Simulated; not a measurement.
# Magnetic order in a calculation of MnIr

MnIr (space group R3̄m, No. 166). Collinear spins, PBEsol. Red arrows stand for moments up, blue ones for moments down; the arrows' direction in space is only a way to draw them. Other atoms are drawn small. Thin lines mark a cell that repeats in the calculation.

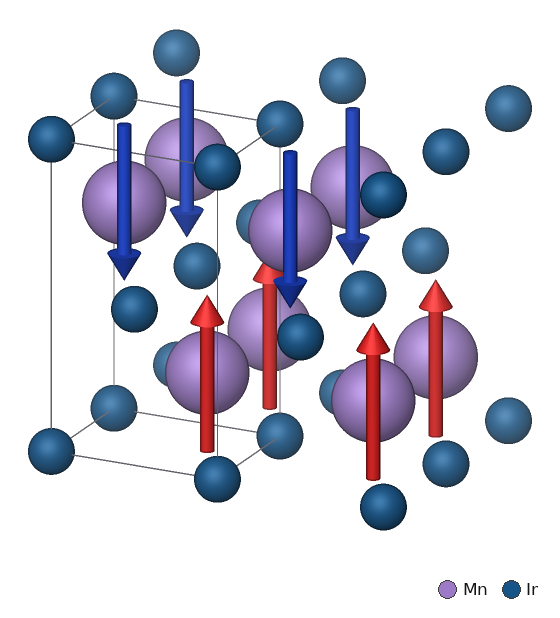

The Mn atoms carry 2.29 μB each, as the program attributes them to the atoms. Counted once each, as many moments point up as down, so the order is antiferromagnetic; the picture shows some atoms more than once. Seen from any one Mn atom, of the 6 Mn at 2.65 Å, 2 are parallel and 4 antiparallel; of the 6 Mn at 4.51 Å, 4 are parallel and 2 antiparallel; of the 6 Mn at 4.59 Å, 2 are parallel and 4 antiparallel. One run doesn't tell whether another order has a lower energy.

Measured cost: 53 s on 2 threads of Arm Neoverse V2, shared host (SCF, PBEsol, spin-polarised, MnIr, 4 atoms, k-mesh 16×16×8, cutoff 420 eV).
